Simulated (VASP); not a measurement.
# Vibrational modes of CrSBr

CrSBr (space group Pmmn, No. 59), with a = 3.593 Å, b = 4.843 Å and c = 8.779 Å. The arrows show how the atoms move in one of the vibrations at the zone centre; half a period later all arrows turn round. Modes computed with PBE+U in VASP (6 × 6 × 4 k-points), at the computed lattice constants.

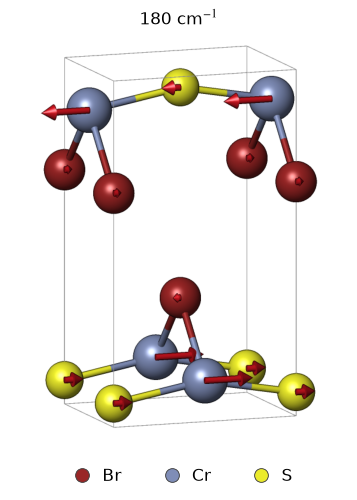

The mode at 180 cm⁻¹: Cr has 88 % of the kinetic energy.

The run is spin-polarised. Its layers are held together partly by dispersion forces, which PBE+U leaves out, so spacings and soft modes between them are uncertain.

Measured cost: 16 min on 4 MPI ranks of Intel Xeon 6975P-C (Granite Rapids), shared host (VASP, finite displacements, PBE+U, spin-polarised, CrSBr, 6 atoms, k-mesh 6×6×4, cutoff 450 eV).
